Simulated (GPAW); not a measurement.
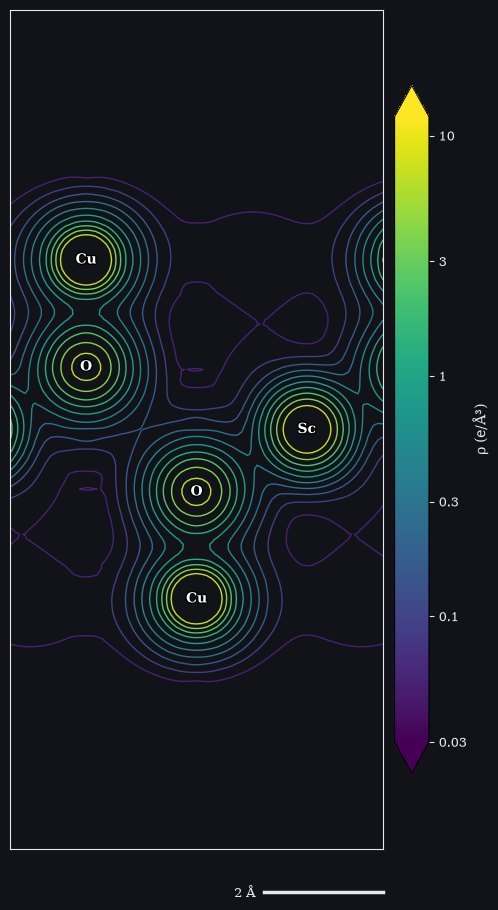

*ScCu$_{2}$O$_{2}$ (slab). Valence charge density (pseudo) on the (110) plane of the calculation cell, a cut from vacuum to vacuum.*

Not relaxed (largest force 1.7 eV/Å).

All numbers below come from GPAW 26.7.0, GPAW Kohn-Sham DFT of a periodic cell, PBE, GPAW PAW data sets (gpaw-data 1.2.1).

### What do the fields say about this system?

- Atoms in the plane: Cu, O and Sc.
- Cu–O (1.80 Å): ρ is about 0.9 e/Å³ halfway.
- Sc–O (2.13 Å): the density is about 0.47 e/Å³ at the midpoint.
- The density dies away to nearly zero in the vacuum.

Run time: the PBE single point behind this (5 atoms in its input) took 87 s of wall time on one thread of Arm Neoverse V1. The host was shared, so the time is rough.
